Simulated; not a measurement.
# CH3BrSZn: a spread of methods and bases, part 2 of 2

Gaussian basis; the settings change from run to run.

## 7. PBEsol/aug-pcseg-2

Options: coordinates scaled by 0.92, D3(BJ) dispersion.

File in.yaml:

```yaml
crystal:
  periodic: [false, false, false]
  atoms:
    - {symbol: C, position_ang: [-0.919250, -0.286445, 0.574610]}
    - {symbol: S, position_ang: [0.520629, -1.093032, 0.267455]}
    - {symbol: Zn, position_ang: [1.510782, 0.228523, -0.829924]}
    - {symbol: Br, position_ang: [2.549630, 1.591651, -1.970071]}
    - {symbol: H, position_ang: [-0.769802, 0.555356, 1.096425]}
    - {symbol: H, position_ang: [-1.419857, -0.084239, -0.269062]}
    - {symbol: H, position_ang: [-1.472141, -0.911814, 1.130566]}
basis:
  gaussian: {orbitals: aug-pcseg-2}
hamiltonian: {xc: {name: PBEsol}, dispersion: d3bj}
```

Started as:

```bash
dft run in.yaml --threads 4 --pin off --events-out ev --progress --plain --max-ram 10444MiB
```

Output:

```text
Functional definition: PBEsol
  name "PBEsol"
  cite "Perdew et al., Phys. Rev. Lett. 100, 136406 (2008) doi:10.1103/PhysRevLett.100.136406"
  cite "Perdew, Burke & Ernzerhof, Phys. Rev. Lett. 77, 3865 (1996) doi:10.1103/PhysRevLett.77.3865"
  parent pbesol
  exchange = pbesol_x
  correlation = pbesol_c
1644 factors; their error is unknown
mean field evaluation 1: about -130247.4770 eV, gradient 1.0e2 eV
mean field evaluation 2: about -130183.6529 eV, gradient 2.2e2 eV
mean field evaluation 4: about -130262.6453 eV, gradient 2.1e1 eV
mean field evaluation 8: about -130263.6687 eV, gradient 1.3e-1 eV
mean field evaluation 16: about -130263.6142 eV, gradient 7.1e-5 eV
mean field -130263.61417747 eV, -4787.0995251732 hartree, gradient 6.7e-5 eV, S^2 0.000000; 0 other end points of the search recorded, 0 dependent functions left out
reference -130263.61424155 eV, -4787.0995275280 hartree; 45, 45 occupied and 260, 260 virtual orbitals, 1644 factors
Total energy: -130263.69687074 eV, -4787.1025640945 hartree
```

Wall time 2.4 s (4 threads of INTEL XEON PLATINUM 8581C at 2.10GHz, shared host); peak memory 0.57 GiB.

## 8. SPW92/aug-cc-pVDZ

This run has charge +1, multiplicity 2.

File in.yaml:

```yaml
crystal:
  periodic: [false, false, false]
  atoms:
    - {symbol: C, position_ang: [-0.999185, -0.311353, 0.624576]}
    - {symbol: S, position_ang: [0.565901, -1.188078, 0.290712]}
    - {symbol: Zn, position_ang: [1.642154, 0.248394, -0.902091]}
    - {symbol: Br, position_ang: [2.771337, 1.730055, -2.141382]}
    - {symbol: H, position_ang: [-0.836741, 0.603648, 1.191766]}
    - {symbol: H, position_ang: [-1.543322, -0.091564, -0.292458]}
    - {symbol: H, position_ang: [-1.600153, -0.991102, 1.228877]}
basis:
  gaussian: {orbitals: aug-cc-pVDZ}
total_charge: 1
magnetization: {spin_polarized: true, initial_magnetization: 1}
hamiltonian: {xc: {name: SPW92}}
output: {forces: true}
```

Same command.

Output:

```text
Functional definition: SPW92
  name "SPW92"
  cite "Dirac, Proc. Camb. Phil. Soc. 26, 376 (1930) doi:10.1017/S0305004100016108"
  cite "Slater, Phys. Rev. 81, 385 (1951) doi:10.1103/PhysRev.81.385"
  cite "Perdew & Wang, Phys. Rev. B 45, 13244 (1992) doi:10.1103/PhysRevB.45.13244"
  exchange = slater_x
  correlation = pw_c
1810 factors; their error is unknown
mean field evaluation 1: about -130134.2806 eV, gradient 7.8e1 eV
mean field evaluation 2: about -129854.6769 eV, gradient 2.1e2 eV
mean field evaluation 4: about -130132.9919 eV, gradient 5.7e1 eV
mean field evaluation 8: about -130158.0563 eV, gradient 4.7e0 eV
mean field evaluation 16: about -130158.2369 eV, gradient 2.2e-2 eV
mean field evaluation 32: about -130156.1375 eV, gradient 1.2e1 eV
mean field -130158.23690385 eV, -4783.2269817948 hartree, gradient 1.0e-5 eV, S^2 0.751612; 4 other end points of the search recorded, 0 dependent functions left out
the calculation of the forces begins
reference -130158.23697796 eV, -4783.2269845182 hartree; 45, 44 occupied and 127, 128 virtual orbitals, 1810 factors
Total energy: -130158.23697796 eV, -4783.2269845182 hartree
Atom 0 at    -0.999185    -0.311353     0.624576 Å, force     0.650604    -0.863788     0.089863 eV/Å
Atom 1 at     0.565901    -1.188078     0.290712 Å, force    -0.569817     0.183129     0.186380 eV/Å
Atom 2 at     1.642154     0.248394    -0.902091 Å, force     0.557698     0.686979    -0.590644 eV/Å
Atom 3 at     2.771337     1.730055    -2.141382 Å, force    -0.397924    -0.521926     0.436560 eV/Å
Atom 4 at    -0.836741     0.603648     1.191766 Å, force     0.258559     0.705092     0.280616 eV/Å
Atom 5 at    -1.543322    -0.091564    -0.292458 Å, force    -0.222928     0.230579    -0.733052 eV/Å
Atom 6 at    -1.600153    -0.991102     1.228877 Å, force    -0.276191    -0.420065     0.330277 eV/Å
Dipole moment:    -0.962631    -0.516750     0.704132 e Å
```

Run time: 3.5 s. Hardware: 4 threads of INTEL XEON PLATINUM 8581C at 2.10GHz, shared host; peak memory 0.47 GiB.

Largest force 1.085 eV/Å, ⟨S²⟩ 0.752.

## 9. r2SCAN50/def2-TZVPP

This run has D4 dispersion.

in.yaml: that of step 8 with these lines changed.

```diff
@@ -11,6 +11,4 @@
 basis:
-  gaussian: {orbitals: aug-cc-pVDZ}
-total_charge: 1
-magnetization: {spin_polarized: true, initial_magnetization: 1}
-hamiltonian: {xc: {name: SPW92}}
+  gaussian: {orbitals: def2-TZVPP}
+hamiltonian: {xc: {name: r2SCAN50}, dispersion: d4}
 output: {forces: true}
```

The command is unchanged.

Output:

```text
Functional definition: r2SCAN50
  name "r2SCAN50"
  cite "Bursch, Neugebauer, Ehlert & Grimme, J. Chem. Phys. 156, 134105 (2022) doi:10.1063/5.0086040"
  cite "Furness, Kaplan, Ning, Perdew & Sun, J. Phys. Chem. Lett. 11, 8208 (2020) doi:10.1021/acs.jpclett.0c02405"
  cite "Furness, Kaplan, Ning, Perdew & Sun, J. Phys. Chem. Lett. 11, 9248 (2020) doi:10.1021/acs.jpclett.0c03077"
  parent r2scan
  parameter a = 0.5
  parameter k0 = 0.174
  parameter k1 = 0.065
  parameter a1 = 4.9479
  exchange = (1 - a)*r2scan_x(k0 = k0, k1 = k1, a1 = a1) + a*exact_x
  correlation = r2scan_c
1828 factors; their error is unknown
mean field evaluation 1: about -130382.1729 eV, gradient 3.8e1 eV
mean field evaluation 2: about -130382.0984 eV, gradient 4.6e1 eV
mean field evaluation 4: about -130385.2348 eV, gradient 2.1e0 eV
mean field evaluation 8: about -130386.3205 eV, gradient 2.1e-1 eV
mean field evaluation 16: about -130386.3206 eV, gradient 5.2e-5 eV
mean field -130386.32055849 eV, -4791.6089015021 hartree, gradient 1.8e-5 eV, S^2 0.000000; 0 other end points of the search recorded, 0 dependent functions left out
the calculation of the forces begins
reference -130386.32056575 eV, -4791.6089017691 hartree; 45, 45 occupied and 182, 182 virtual orbitals, 1828 factors
Total energy: -130386.37263339 eV, -4791.6108152196 hartree
Atom 0 at    -0.999185    -0.311353     0.624576 Å, force    -0.097829    -0.000970     0.046898 eV/Å
Atom 1 at     0.565901    -1.188078     0.290712 Å, force    -0.174304     0.216211    -0.019635 eV/Å
Atom 2 at     1.642154     0.248394    -0.902091 Å, force     0.024752     0.024678    -0.022999 eV/Å
Atom 3 at     2.771337     1.730055    -2.141382 Å, force    -0.083955    -0.104422     0.089308 eV/Å
Atom 4 at    -0.836741     0.603648     1.191766 Å, force    -0.044043    -0.292294    -0.185128 eV/Å
Atom 5 at    -1.543322    -0.091564    -0.292458 Å, force     0.182662    -0.070400     0.289042 eV/Å
Atom 6 at    -1.600153    -0.991102     1.228877 Å, force     0.192717     0.227197    -0.197487 eV/Å
Dipole moment:    -0.377201     0.007157     0.176802 e Å
```

Wall time 3.9 s (4 threads of INTEL XEON PLATINUM 8581C at 2.10GHz, shared host); peak memory 0.88 GiB.

Largest force 0.357 eV/Å, dipole 2.00 D.

## 10. RPA/def2-TZVPP

Set apart from the defaults: multiplicity 3, atoms shaken by 0.08 Å.

File in.yaml:

```yaml
crystal:
  periodic: [false, false, false]
  atoms:
    - {symbol: C, position_ang: [-0.991605, -0.241055, 0.724570]}
    - {symbol: S, position_ang: [0.564249, -1.232554, 0.388173]}
    - {symbol: Zn, position_ang: [1.604751, 0.458302, -0.920465]}
    - {symbol: Br, position_ang: [2.653759, 1.699856, -2.014416]}
    - {symbol: H, position_ang: [-0.716441, 0.563701, 1.243792]}
    - {symbol: H, position_ang: [-1.610655, -0.023755, -0.414315]}
    - {symbol: H, position_ang: [-1.620984, -0.789212, 1.252795]}
basis:
  gaussian: {orbitals: def2-TZVPP}
magnetization: {spin_polarized: true, initial_magnetization: 2}
hamiltonian: {xc: {name: HF}}
correlation: {method: rpa}
```

The command is unchanged.

Output:

```text
Functional definition: HF
  name "HF"
  cite "Fock, Z. Phys. 61, 126 (1930) doi:10.1007/BF01340294"
  parent pbe
  exchange = exact_x
  correlation = 0
1434 factors; integrals over basis functions are off by at most 8.3e-4 eV
mean field evaluation 1: about -130265.6674 eV, gradient 1.9e1 eV
mean field evaluation 2: about -130265.6809 eV, gradient 1.9e1 eV
mean field evaluation 4: about -130268.2415 eV, gradient 4.5e0 eV
mean field evaluation 8: about -130268.4970 eV, gradient 2.5e-1 eV
mean field evaluation 16: about -130268.0504 eV, gradient 3.5e0 eV
mean field evaluation 32: about -130268.3806 eV, gradient 1.9e0 eV
mean field evaluation 64: about -130268.5014 eV, gradient 5.5e-2 eV
mean field evaluation 96: about -130268.5023 eV, gradient 9.0e-6 eV
mean field -130268.50229149 eV, -4787.2791600502 hartree, gradient 5.5e-6 eV, S^2 2.022372; 10 other end points of the search recorded, 0 dependent functions left out
20 core orbitals not correlated: weight in the atoms' cores, before any rotation towards them, 1.000 or more for the frozen orbitals, at most 0.000 for the correlated occupied ones
reference -130268.50229149 eV, -4787.2791600502 hartree; 26, 24 occupied and 181, 183 virtual orbitals, 1434 factors
Total energy: -130310.39104069 eV, -4788.8185431900 hartree
```

Run time: 19 s. Hardware: 4 threads of INTEL XEON PLATINUM 8581C at 2.10GHz, shared host; peak memory 0.89 GiB.

⟨S²⟩ 2.022.

## 11. The runs in one table

```tsv
level	charge	multiplicity	geometry	functions	energy (eV)	time
PBEsol/6-31G	0	1	relaxed	86	-131308.473	2.4 s
wB97M-V/cc-pVDZ	0	1	relaxed	117	-130382.615	20 s
B3LYP5/pcseg-2	0	1	relaxed, point charge	205	-130386.531	2.4 s
RPBE/aug-cc-pVDZ	0	1	shaken	172	-130382.037	1.2 s
revPBE/cc-pVDZ	0	1	scaled	117	-130377.462	0.8 s
PBEsol/aug-pcseg-2	0	1	scaled	305	-130263.697	2.4 s
SPW92/aug-cc-pVDZ	1	2	relaxed	172	-130158.237	3.5 s
r2SCAN50/def2-TZVPP	0	1	relaxed	227	-130386.373	3.9 s
RPA/def2-TZVPP	0	3	shaken	227	-130310.391	19 s
```

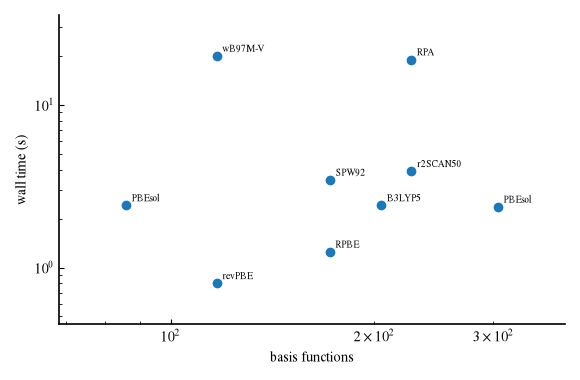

Wall time against the number of basis functions (shared host).

## 12. Summary of results

What follows sums up all 2 parts.

| quantity | value |
| --- | --- |
| runs | 9 |
| quickest | revPBE/cc-pVDZ, 0.8 s |
| slowest | wB97M-V/cc-pVDZ, 20 s |
| spread of total energies, same state and geometry | 925.9 eV |
| dipole, same state and geometry | 2.00 to 2.25 D |

**Reading.** wB97M-V/cc-pVDZ took 25 times as long as revPBE/cc-pVDZ. The jobs differ in tasks and options as well as level. The totals spread over 926 eV; they can't be compared across methods or bases. Some of these runs are scalar-relativistic and others not, which shifts the totals of all-electron atoms past neon by several eV an atom and more; core potentials, where a basis has them, take the core out of the total altogether. At the PBE0-D4/def2-TZVP geometry and in the same state, the sound runs without point charges leave forces up to 1.37 eV/Å (PBEsol/6-31G), against 5.5 eV/Å where the atoms were moved.

Hardware for the timed runs behind this: 4 threads of Intel Xeon Platinum 8581C. The machines were shared, and the program was a development build.
